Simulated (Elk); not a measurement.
# LiBr: the dielectric function

LiBr (space group Fm3̄m, No. 225), a = 5.501 Å. The run used PBE in Elk, from independent transitions between the bands, on a mesh of 13 × 13 × 13 k-points, with Lorentzian lines of 0.30 eV full width, widened afterwards by a Gaussian of 0.46 eV to dampen the ripples of the k-mesh.

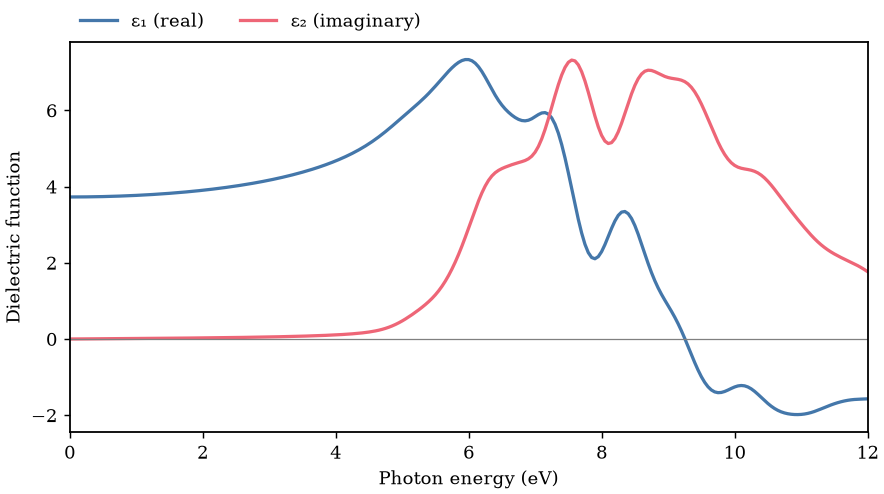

The curve of ε₁ starts from ε∞ = 3.73, which gives a refractive index of 1.93 for light well below the gap. ε₂ is largest at 7.6 eV (7.32) and almost as large at 8.7 eV. ε₁ turns negative at 9.3 eV. The smallest vertical gap on the mesh is 4.94 eV.

Weak waves in the curves can still stem from the k-mesh. No excitons are included, and in a crystal with so wide a gap they dominate the measured onset. Local fields are left out too. PBE as a rule gives too small a gap, so direct absorption probably starts at a higher energy in the real crystal.

Unless a measurement is named, the values are calculated.

Measured cost of this study's runs, whether or not they are used above (Elk, PBE, LAPW, LiBr, 2 atoms, k-mesh 13×13×13), all on 4 threads of Arm Neoverse N1, shared host:

| run | wall time |
| --- | --- |
| SCF | 11 s |
| independent-particle spectrum | 3.9 s |

Each time is that of one step. Some steps read the files of earlier runs, which need not all be listed here.
